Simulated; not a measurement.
Run report: TiSi, geometry relaxation (part 1 of 2)

- system: TiSi (Pmm2, 8 atoms in the cell)
- method: DFT r2SCAN, scalar-relativistic, plane waves, PAW, no spin polarisation

The structure derives from an entry of the Crystallography Open Database. It belongs to a series of runs on one base structure; here: the database's cell, atoms relaxed. Figures and captions count atoms from 1; the log counts them from 0 in places.

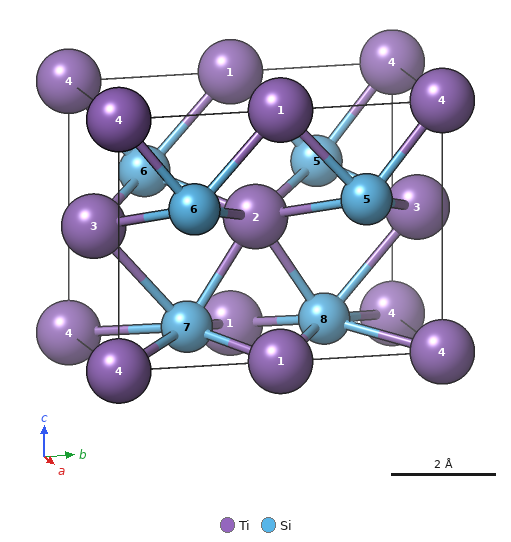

**Figure 1.** The structure as given in the input (ball-and-stick view of the cell of the calculation, seen slightly off an axis; atoms are numbered from 1 in the order of the input). An atom can appear more than once, as a periodic image.

**Input**
```yaml
crystal:
  lattice:
    - [3.618, 0.0, 0.0]
    - [0.0, 6.492, 0.0]
    - [0.0, 0.0, 4.973]
  atoms:
    - { symbol: Ti, position: [0.0, 0.5, 0.0] }
    - { symbol: Ti, position: [0.5, 0.5, 0.5] }
    - { symbol: Ti, position: [0.5, 0.0, 0.5] }
    - { symbol: Ti, position: [0.0, 0.0, 0.0] }
    - { symbol: Si, position: [0.0, 0.766, 0.625] }
    - { symbol: Si, position: [0.0, 0.234, 0.625] }
    - { symbol: Si, position: [0.5, 0.288, 0.078] }
    - { symbol: Si, position: [0.5, 0.712, 0.078] }
basis:
  ecutwfc: 500
kpoints:
  mp_grid: { grid: [10, 6, 8] }
hamiltonian:
  xc: r2scan
scf:
  occupations: { method: gaussian, width: 0.1 }
output:
  forces: true
  stress: true
  eigenvalues: true
relax:
  adjacent_minimum: "off"
  f_tol: 0.01
  max_steps: 40
```

Run on 2 threads of Arm Neoverse V2, 24 GiB of memory available, shared host.

Run as:
```bash
dft run input.yaml --threads 2 --pin off --max-ram 5120MiB --backend cpu --events-out ev --progress --plain --runs-dir out
```

**What the program printed**
```
Warning: output.stress: scf.convergence.dr2_threshold = 1e-7 eV (the SCF's general default) is looser than the 8e-10 eV advised for a printed stress (1e-10 eV for each atom of the cell: 8). What an SCF threshold leaves in a stress goes as its square root, and in the free energy as the threshold itself, and one threshold admits the most on a small cell: of the crystals measured, under no hybrid functional and no lock of the moments, on runs that ended without the residual-converged pass, on stresses that held no estimate of that error, the worst erred by over 100 MPa in a component at 1e-7 eV an atom and by under 5 at 1e-10. Every solve of this run answers to scf.convergence.dr2_threshold, and the tensor of one is reported: a single SCF on the reported geometry and on this run's grids (its basis.xc_grid and basis.ecutrho_ratio typed), with scf.convergence.dr2_threshold at 8e-10 eV or tighter, prints it and tightens no other solve. Else set scf.convergence.dr2_threshold to 8e-10 eV or tighter. The threshold is an SCF's pass mark: one that does not reach it within its budget of iterations ends unconverged, or closes short of it on a stop that the run arms, and scf.convergence.dr2_threshold's page says what that costs each kind of run
Engine: dft, aarch64-unknown-linux-gnu
Pseudopotentials: kind: paw
Pseudopotential: Ti, paw, valence charge 12, recommended cutoff 500 eV (meta_gga), Ti.paw
Pseudopotential: Si, paw, valence charge 4, recommended cutoff 500 eV (meta_gga), Si.paw
Functional definition: r2SCAN
  parameter k0 = 0.174
  parameter k1 = 0.065
  parameter a1 = 4.9479
  exchange = r2scan_x(k0 = k0, k1 = k1, a1 = a1)
  correlation = r2scan_c
Crystal: 8 atoms, lattice volume = 116.806 Å³
Basis set: ecut = 500 eV, 2973 PW (Γ), exchange–correlation on 108×192×160 points (64 copies of the dense FFT grid, shifted against one another)
Bands: 40, of which v1, the nominal top of the filled ones, is band 32 counted from 1 (31 counted from 0)
Symmetry: 4 space group operations
Space group: Pmm2 (ITA 25), of the structure as read, at distance tolerance 4.9e-5 Å
k-points: 120 of 480 (time reversal used)
Non-local potential: Ti, projectors of the file, l = 0: 3, l = 1: 2, l = 2: 3, l = 3: 1
Non-local potential: Si, projectors of the file, l = 0: 2, l = 1: 2, l = 2: 2
PAW form: soft (Blöchl's): semilocal exchange-correlation on the pseudo side does not see the compensation charge
PAW frozen core: Ti, regenerated for the run's functional (the file was generated under x = pbe(κ = 0.804, μ = 0.2195149727645171), c = pbe(β = 0.06672455060314922))
PAW frozen core: Si, regenerated for the run's functional (the file was generated under x = pbe(κ = 0.804, μ = 0.2195149727645171), c = pbe(β = 0.06672455060314922))
PAW one-centre angular grid: Ti, 590 points (default); XC on 160 Gauss nodes
PAW one-centre angular grid: Si, 302 points (default); XC on 160 Gauss nodes
Initial density: superposition of atomic densities (neutral atoms: chi_scale 0, normalization atom), corrected by the library's trained network
Initial wavefunctions: pseudopotential atomic-orbital guess
Functional: x = r2scan, c = r2scan; τ floored in thin density (d = 2e-4 eV/Å³)
SCF iter   1: F=—  HF=-12574.323738 eV  |F-HF|=—  |Δ(HF+E_count)|=         —  Δρ=1.36e-2  dr2=2.13e-1  dr2_τ=1.07e-1  ethr=1.77e-3  ⟨swp⟩=5.5  Hψ=20415  notcnv=0
preconditioner: auto → Kerker (q_TF=auto, 2.468 Å⁻¹)  [metal: Δε(μ)=0.002 eV  Ē_g=5.297 eV  σ=0.100 eV  W_gap=0.01  n_scr=32 (ndim 8)  ℏωp=19.4 eV  f_vac=0.000  D(μ)=5.86/eV (n_scr^D=52)]
SCF iter   2: F=—  HF=-12574.509821 eV  |F-HF|=—  |Δ(HF+E_count)|=   1.86e-1  Δρ=5.19e-3  dr2=2.18e-2  dr2_τ=2.89e-3  ethr=3.33e-4  ⟨swp⟩=2.0  Hψ=9888  notcnv=0  defer=192
SCF iter   3: F=—  HF=-12574.515482 eV  |F-HF|=—  |Δ(HF+E_count)|=   5.66e-3  Δρ=3.01e-3  dr2=8.04e-3  dr2_τ=3.26e-4  ethr=3.41e-5  ⟨swp⟩=1.1  Hψ=4625  notcnv=0  defer=192
SCF iter   4: F=—  HF=-12574.519167 eV  |F-HF|=—  |Δ(HF+E_count)|=   3.69e-3  Δρ=2.44e-3  dr2=1.44e-2  dr2_τ=5.61e-4  ethr=1.26e-5  ⟨swp⟩=2.1  Hψ=7190  notcnv=0  defer=192
SCF iter   5: F=—  HF=-12574.518081 eV  |F-HF|=—  |Δ(HF+E_count)|=   1.09e-3  Δρ=3.84e-4  dr2=1.94e-4  dr2_τ=1.12e-5  ethr=1.26e-5  ⟨swp⟩=2.0  Hψ=5612  notcnv=0  defer=192
SCF iter   6: F=—  HF=-12574.518155 eV  |F-HF|=—  |Δ(HF+E_count)|=   7.42e-5  Δρ=3.21e-4  dr2=2.12e-4  dr2_τ=1.01e-5  ethr=3.02e-7  ⟨swp⟩=2.0  Hψ=6614  notcnv=0  defer=192
SCF iter   7: F=—  HF=-12574.518161 eV  |F-HF|=—  |Δ(HF+E_count)|=   6.26e-6  Δρ=8.43e-5  dr2=1.06e-5  dr2_τ=4.74e-7  ethr=3.02e-7  ⟨swp⟩=2.0  Hψ=5508  notcnv=0  defer=192
SCF iter   8: F=—  HF=-12574.518166 eV  |F-HF|=—  |Δ(HF+E_count)|=   4.76e-6  Δρ=9.72e-5  dr2=2.08e-5  dr2_τ=8.33e-7  ethr=3.91e-9  ⟨swp⟩=10.6  Hψ=19831  notcnv=0
SCF iter   9: F=-12574.518165 eV  HF=-12574.518165 eV  |F-HF|=3.19e-8  |Δ(HF+E_count)|=   1.08e-6  Δρ=1.80e-5  dr2=5.65e-7  dr2_τ=1.82e-8  ethr=3.91e-9  ⟨swp⟩=4.9  Hψ=17526  notcnv=0
SCF 1 converged in 9 iterations: F = -12574.518165 eV  dr2 = 5.65e-7
  greatest PAW one-centre occupation: 1.002 electrons in one spin orbital (limit 2), on the Ti atom at site 0 (counted from 0), in its partial waves of l = 1
relax step   1: F+E_penalty+E_count = -12574.51816491 eV  Δ(F+E_penalty+E_count) = +0.000e0 eV  max|allowed force component| = 3.460e0 eV/Å  Δτ_max = 0.0000 Å  (9 SCF iters, dr2 threshold 2.50e-6 eV, accepted)
Initial density: handed on by an earlier stage of this run
Initial wavefunctions: those handed on with the density
iter 1 solved again at ethr=2.77e-3 eV; its pass at ethr=3.10e-3 eV (dr2=1.77e0 eV) is discarded
SCF iter   1: F=—  HF=-12575.319570 eV  |F-HF|=—  |Δ(HF+E_count)|=         —  Δρ=2.44e-2  dr2=1.78e0  dr2_τ=1.49e0  ethr=2.77e-3  ⟨swp⟩=1.0  Hψ=20818  notcnv=0  defer=18
preconditioner: auto → Kerker (q_TF=auto, 2.468 Å⁻¹)  [metal: Δε(μ)=0.005 eV  Ē_g=5.249 eV  σ=0.100 eV  W_gap=0.03  n_scr=32 (ndim 8)  ℏωp=19.4 eV  f_vac=0.000  D(μ)=5.44/eV (n_scr^D=50)]
SCF iter   2: F=—  HF=-12575.795069 eV  |F-HF|=—  |Δ(HF+E_count)|=   4.75e-1  Δρ=1.65e-2  dr2=4.78e-1  dr2_τ=4.02e-2  ethr=2.77e-3  ⟨swp⟩=3.2  Hψ=9090  notcnv=0  defer=64
SCF iter   3: F=—  HF=-12575.759702 eV  |F-HF|=—  |Δ(HF+E_count)|=   3.54e-2  Δρ=8.51e-3  dr2=2.09e-1  dr2_τ=4.64e-3  ethr=7.48e-4  ⟨swp⟩=3.0  Hψ=6944  notcnv=0  defer=121
SCF iter   4: F=—  HF=-12575.742692 eV  |F-HF|=—  |Δ(HF+E_count)|=   1.70e-2  Δρ=6.98e-3  dr2=1.34e-1  dr2_τ=3.98e-3  ethr=3.26e-4  ⟨swp⟩=2.3  Hψ=6786  notcnv=0  defer=144
SCF iter   5: F=—  HF=-12575.729516 eV  |F-HF|=—  |Δ(HF+E_count)|=   1.32e-2  Δρ=1.81e-3  dr2=7.50e-3  dr2_τ=9.72e-5  ethr=2.10e-4  ⟨swp⟩=2.1  Hψ=5995  notcnv=0  defer=157
SCF iter   6: F=—  HF=-12575.728872 eV  |F-HF|=—  |Δ(HF+E_count)|=   6.44e-4  Δρ=7.47e-4  dr2=7.64e-4  dr2_τ=3.94e-5  ethr=1.17e-5  ⟨swp⟩=2.0  Hψ=6504  notcnv=0  defer=186
SCF iter   7: F=—  HF=-12575.728990 eV  |F-HF|=—  |Δ(HF+E_count)|=   1.18e-4  Δρ=5.52e-4  dr2=6.40e-4  dr2_τ=3.24e-5  ethr=1.19e-6  ⟨swp⟩=2.0  Hψ=6482  notcnv=0  defer=188
SCF iter   8: F=—  HF=-12575.728962 eV  |F-HF|=—  |Δ(HF+E_count)|=   2.89e-5  Δρ=1.45e-4  dr2=2.37e-5  dr2_τ=1.12e-6  ethr=1.56e-7  ⟨swp⟩=9.3  Hψ=20571  notcnv=0
SCF iter   9: F=-12575.728968 eV  HF=-12575.728968 eV  |F-HF|=2.56e-8  |Δ(HF+E_count)|=   6.36e-6  Δρ=5.13e-5  dr2=3.64e-6  dr2_τ=1.71e-7  ethr=3.70e-8  ⟨swp⟩=5.1  Hψ=16320  notcnv=0
SCF 2 converged in 9 iterations: F = -12575.728968 eV  dr2 = 3.64e-6
relax step   2: F+E_penalty+E_count = -12575.72896791 eV  Δ(F+E_penalty+E_count) = -1.211e0 eV  max|allowed force component| = 9.620e-1 eV/Å  Δτ_max = 0.1569 Å  (9 SCF iters, dr2 threshold 1.00e-4 eV, accepted)
iter 1 solved again at ethr=1.08e-3 eV; its pass at ethr=3.10e-3 eV (dr2=6.93e-1 eV) is discarded
SCF iter   1: F=—  HF=-12575.427983 eV  |F-HF|=—  |Δ(HF+E_count)|=         —  Δρ=2.19e-2  dr2=6.91e-1  dr2_τ=5.69e0  ethr=1.08e-3  ⟨swp⟩=1.0  Hψ=22946  notcnv=0  defer=145
preconditioner: auto → Kerker (q_TF=auto, 2.468 Å⁻¹)  [metal: Δε(μ)=0.026 eV  Ē_g=5.370 eV  σ=0.100 eV  W_gap=0.14  n_scr=32 (ndim 8)  ℏωp=19.4 eV  f_vac=0.000  D(μ)=3.28/eV (n_scr^D=20)]
SCF iter   2: F=—  HF=-12576.475861 eV  |F-HF|=—  |Δ(HF+E_count)|=    1.05e0  Δρ=1.43e-2  dr2=2.34e-1  dr2_τ=2.01e-2  ethr=1.08e-3  ⟨swp⟩=3.1  Hψ=10446  notcnv=0  defer=148
SCF iter   3: F=—  HF=-12576.474639 eV  |F-HF|=—  |Δ(HF+E_count)|=   1.22e-3  Δρ=8.33e-3  dr2=8.83e-2  dr2_τ=3.21e-3  ethr=3.65e-4  ⟨swp⟩=2.6  Hψ=7112  notcnv=0  defer=166
SCF iter   4: F=—  HF=-12576.478238 eV  |F-HF|=—  |Δ(HF+E_count)|=   3.60e-3  Δρ=4.54e-3  dr2=3.25e-2  dr2_τ=1.14e-3  ethr=1.38e-4  ⟨swp⟩=2.1  Hψ=6350  notcnv=0  defer=182
SCF iter   5: F=—  HF=-12576.476467 eV  |F-HF|=—  |Δ(HF+E_count)|=   1.77e-3  Δρ=1.22e-3  dr2=2.28e-3  dr2_τ=1.06e-4  ethr=5.08e-5  ⟨swp⟩=2.1  Hψ=6082  notcnv=0  defer=252
SCF iter   6: F=—  HF=-12576.476422 eV  |F-HF|=—  |Δ(HF+E_count)|=   4.45e-5  Δρ=6.91e-4  dr2=4.16e-4  dr2_τ=2.48e-5  ethr=3.56e-6  ⟨swp⟩=2.0  Hψ=6286  notcnv=0  defer=252
SCF iter   7: F=—  HF=-12576.476522 eV  |F-HF|=—  |Δ(HF+E_count)|=   1.00e-4  Δρ=2.77e-4  dr2=1.01e-4  dr2_τ=6.74e-6  ethr=6.50e-7  ⟨swp⟩=2.0  Hψ=6378  notcnv=0  defer=252
SCF iter   8: F=—  HF=-12576.476529 eV  |F-HF|=—  |Δ(HF+E_count)|=   6.80e-6  Δρ=1.15e-4  dr2=2.79e-5  dr2_τ=1.30e-6  ethr=9.04e-8  ⟨swp⟩=8.9  Hψ=22218  notcnv=0
SCF iter   9: F=-12576.476528 eV  HF=-12576.476529 eV  |F-HF|=6.34e-7  |Δ(HF+E_count)|=   6.54e-7  Δρ=4.19e-5  dr2=2.63e-6  dr2_τ=1.49e-7  ethr=4.35e-8  ⟨swp⟩=5.8  Hψ=16978  notcnv=0
SCF 3 converged in 9 iterations: F = -12576.476528 eV  dr2 = 2.63e-6
  greatest PAW one-centre occupation: 1.001 electrons in one spin orbital (limit 2), on the Ti atom at site 0 (counted from 0), in its partial waves of l = 1
relax step   3: F+E_penalty+E_count = -12576.47652793 eV  Δ(F+E_penalty+E_count) = -7.476e-1 eV  max|allowed force component| = 3.323e-1 eV/Å  Δτ_max = 0.2000 Å  (9 SCF iters, dr2 threshold 5.78e-5 eV, accepted)
iter 1 solved again at ethr=1.30e-4 eV; its pass at ethr=3.10e-3 eV (dr2=8.35e-2 eV) is discarded
SCF iter   1: F=—  HF=-12575.715616 eV  |F-HF|=—  |Δ(HF+E_count)|=         —  Δρ=1.42e-2  dr2=8.29e-2  dr2_τ=4.68e0  ethr=1.30e-4  ⟨swp⟩=1.0  Hψ=21580  notcnv=0  defer=162
preconditioner: auto → Kerker (q_TF=auto, 2.468 Å⁻¹)  [metal: Δε(μ)=0.021 eV  Ē_g=5.406 eV  σ=0.100 eV  W_gap=0.12  n_scr=32 (ndim 8)  ℏωp=19.4 eV  f_vac=0.000  D(μ)=3.01/eV (n_scr^D=20)]
SCF iter   2: F=—  HF=-12576.592136 eV  |F-HF|=—  |Δ(HF+E_count)|=   8.77e-1  Δρ=8.52e-3  dr2=3.55e-2  dr2_τ=4.09e-3  ethr=1.30e-4  ⟨swp⟩=2.4  Hψ=9343  notcnv=0  defer=165
SCF iter   3: F=—  HF=-12576.610279 eV  |F-HF|=—  |Δ(HF+E_count)|=   1.81e-2  Δρ=4.90e-3  dr2=2.45e-2  dr2_τ=1.60e-3  ethr=5.54e-5  ⟨swp⟩=2.3  Hψ=7277  notcnv=0  defer=171
SCF iter   4: F=—  HF=-12576.615147 eV  |F-HF|=—  |Δ(HF+E_count)|=   4.87e-3  Δρ=1.47e-3  dr2=3.85e-3  dr2_τ=3.45e-4  ethr=3.83e-5  ⟨swp⟩=2.3  Hψ=7162  notcnv=0  defer=175
SCF iter   5: F=—  HF=-12576.615240 eV  |F-HF|=—  |Δ(HF+E_count)|=   9.36e-5  Δρ=6.41e-4  dr2=5.60e-4  dr2_τ=4.29e-5  ethr=6.02e-6  ⟨swp⟩=2.0  Hψ=5715  notcnv=0  defer=253
SCF iter   6: F=—  HF=-12576.615268 eV  |F-HF|=—  |Δ(HF+E_count)|=   2.83e-5  Δρ=3.21e-4  dr2=1.30e-4  dr2_τ=8.91e-6  ethr=8.75e-7  ⟨swp⟩=2.0  Hψ=5605  notcnv=0  defer=253
SCF iter   7: F=—  HF=-12576.615295 eV  |F-HF|=—  |Δ(HF+E_count)|=   2.67e-5  Δρ=1.37e-4  dr2=2.28e-5  dr2_τ=1.16e-6  ethr=2.02e-7  ⟨swp⟩=2.1  Hψ=5641  notcnv=0  defer=253
SCF iter   8: F=-12576.615299 eV  HF=-12576.615299 eV  |F-HF|=8.56e-7  |Δ(HF+E_count)|=   4.34e-6  Δρ=4.51e-5  dr2=3.00e-6  dr2_τ=1.43e-7  ethr=1.33e-8  ⟨swp⟩=10.2  Hψ=20430  notcnv=0
SCF 4 converged in 8 iterations: F = -12576.615299 eV  dr2 = 3.00e-6
  greatest PAW one-centre occupation: 1.001 electrons in one spin orbital (limit 2), on the Ti atom at site 3 (counted from 0), in its partial waves of l = 1
relax step   4: F+E_penalty+E_count = -12576.61529859 eV  Δ(F+E_penalty+E_count) = -1.388e-1 eV  max|allowed force component| = 2.370e-1 eV/Å  Δτ_max = 0.2000 Å  (8 SCF iters, dr2 threshold 8.53e-6 eV, accepted)
SCF iter   1: F=—  HF=-12575.239909 eV  |F-HF|=—  |Δ(HF+E_count)|=         —  Δρ=1.52e-2  dr2=8.34e-2  dr2_τ=6.24e0  ethr=1.44e-3  ⟨swp⟩=5.2  Hψ=17453  notcnv=0  defer=118
preconditioner: auto → Kerker (q_TF=auto, 2.468 Å⁻¹)  [metal: Δε(μ)=0.005 eV  Ē_g=5.420 eV  σ=0.100 eV  W_gap=0.03  n_scr=32 (ndim 8)  ℏωp=19.4 eV  f_vac=0.000  D(μ)=3.31/eV (n_scr^D=20)]
SCF iter   2: F=—  HF=-12576.576153 eV  |F-HF|=—  |Δ(HF+E_count)|=    1.34e0  Δρ=8.93e-3  dr2=3.59e-2  dr2_τ=3.78e-3  ethr=1.30e-4  ⟨swp⟩=2.2  Hψ=10330  notcnv=0  defer=252
SCF iter   3: F=—  HF=-12576.599235 eV  |F-HF|=—  |Δ(HF+E_count)|=   2.31e-2  Δρ=4.73e-3  dr2=2.53e-2  dr2_τ=1.38e-3  ethr=5.61e-5  ⟨swp⟩=2.7  Hψ=8270  notcnv=0  defer=251
SCF iter   4: F=—  HF=-12576.604258 eV  |F-HF|=—  |Δ(HF+E_count)|=   5.02e-3  Δρ=1.97e-3  dr2=6.90e-3  dr2_τ=4.47e-4  ethr=3.96e-5  ⟨swp⟩=2.2  Hψ=6947  notcnv=0  defer=251
SCF iter   5: F=—  HF=-12576.604165 eV  |F-HF|=—  |Δ(HF+E_count)|=   9.34e-5  Δρ=6.54e-4  dr2=8.04e-4  dr2_τ=3.58e-5  ethr=1.08e-5  ⟨swp⟩=2.0  Hψ=5390  notcnv=0  defer=251
SCF iter   6: F=—  HF=-12576.604188 eV  |F-HF|=—  |Δ(HF+E_count)|=   2.27e-5  Δρ=3.19e-4  dr2=1.54e-4  dr2_τ=9.13e-6  ethr=1.26e-6  ⟨swp⟩=2.0  Hψ=5775  notcnv=0  defer=251
SCF iter   7: F=—  HF=-12576.604215 eV  |F-HF|=—  |Δ(HF+E_count)|=   2.72e-5  Δρ=1.31e-4  dr2=1.67e-5  dr2_τ=1.07e-6  ethr=2.40e-7  ⟨swp⟩=2.0  Hψ=5667  notcnv=0  defer=251
SCF iter   8: F=-12576.604220 eV  HF=-12576.604220 eV  |F-HF|=3.40e-7  |Δ(HF+E_count)|=   5.28e-6  Δρ=4.18e-5  dr2=2.33e-6  dr2_τ=1.38e-7  ethr=1.05e-8  ⟨swp⟩=10.1  Hψ=20504  notcnv=0
SCF 5 converged in 8 iterations: F = -12576.604220 eV  dr2 = 2.33e-6
relax step   5: F+E_penalty+E_count = -12576.60421991 eV  Δ(F+E_penalty+E_count) = +1.108e-2 eV  max|allowed force component| = 4.386e-1 eV/Å  Δτ_max = 0.2000 Å  (8 SCF iters, dr2 threshold 6.70e-6 eV, rejected (line search))
SCF iter   1: F=—  HF=-12575.963572 eV  |F-HF|=—  |Δ(HF+E_count)|=         —  Δρ=8.57e-3  dr2=5.04e-2  dr2_τ=1.64e0  ethr=3.72e-4  ⟨swp⟩=4.1  Hψ=14724  notcnv=0  defer=76
preconditioner: auto → Kerker (q_TF=auto, 2.468 Å⁻¹)  [metal: Δε(μ)=0.021 eV  Ē_g=5.425 eV  σ=0.100 eV  W_gap=0.12  n_scr=32 (ndim 8)  ℏωp=19.4 eV  f_vac=0.000  D(μ)=2.91/eV (n_scr^D=16)]
SCF iter   2: F=—  HF=-12576.648591 eV  |F-HF|=—  |Δ(HF+E_count)|=   6.85e-1  Δρ=5.17e-3  dr2=2.02e-2  dr2_τ=1.91e-3  ethr=7.88e-5  ⟨swp⟩=2.0  Hψ=10299  notcnv=0  defer=261
SCF iter   3: F=—  HF=-12576.652031 eV  |F-HF|=—  |Δ(HF+E_count)|=   3.44e-3  Δρ=3.23e-3  dr2=9.54e-3  dr2_τ=5.95e-4  ethr=3.16e-5  ⟨swp⟩=2.0  Hψ=6431  notcnv=0  defer=261
SCF iter   4: F=—  HF=-12576.654021 eV  |F-HF|=—  |Δ(HF+E_count)|=   1.99e-3  Δρ=8.13e-4  dr2=9.53e-4  dr2_τ=9.01e-5  ethr=1.49e-5  ⟨swp⟩=2.0  Hψ=5594  notcnv=0  defer=261
SCF iter   5: F=—  HF=-12576.654181 eV  |F-HF|=—  |Δ(HF+E_count)|=   1.60e-4  Δρ=3.87e-4  dr2=2.34e-4  dr2_τ=1.91e-5  ethr=1.49e-6  ⟨swp⟩=2.2  Hψ=6211  notcnv=0  defer=261
SCF iter   6: F=—  HF=-12576.654189 eV  |F-HF|=—  |Δ(HF+E_count)|=   8.47e-6  Δρ=2.11e-4  dr2=3.26e-5  dr2_τ=3.26e-6  ethr=3.65e-7  ⟨swp⟩=2.0  Hψ=5465  notcnv=0  defer=261
SCF iter   7: F=—  HF=-12576.654204 eV  |F-HF|=—  |Δ(HF+E_count)|=   1.47e-5  Δρ=6.19e-5  dr2=3.65e-6  dr2_τ=2.34e-7  ethr=5.10e-8  ⟨swp⟩=2.0  Hψ=6431  notcnv=0  defer=261
SCF iter   8: F=—  HF=-12576.654206 eV  |F-HF|=—  |Δ(HF+E_count)|=   1.41e-6  Δρ=2.08e-5  dr2=5.16e-7  dr2_τ=2.79e-8  ethr=5.70e-9  ⟨swp⟩=2.0  Hψ=6410  notcnv=0  defer=261
SCF iter   9: F=—  HF=-12576.654206 eV  |F-HF|=—  |Δ(HF+E_count)|=   2.00e-7  Δρ=1.41e-5  dr2=3.55e-7  dr2_τ=1.97e-8  ethr=1.56e-10  ⟨swp⟩=9.6  Hψ=19292  notcnv=0
SCF iter  10: F=-12576.654206 eV  HF=-12576.654206 eV  |F-HF|=2.75e-9  |Δ(HF+E_count)|=   2.36e-8  Δρ=4.40e-6  dr2=2.10e-8  dr2_τ=2.02e-9  ethr=1.56e-10  ⟨swp⟩=3.7  Hψ=16260  notcnv=0
SCF 6 converged in 10 iterations: F = -12576.654206 eV  dr2 = 2.10e-8
relax step   6: F+E_penalty+E_count = -12576.65420571 eV  Δ(F+E_penalty+E_count) = -3.891e-2 eV  max|allowed force component| = 4.187e-2 eV/Å  Δτ_max = 0.1000 Å  (10 SCF iters, accepted)
```

The r2SCAN relaxation behind this (8 atoms in its input) needed 8.5 min of wall time on 2 threads of Arm Neoverse V2. The machine was shared, and the program was a development build.
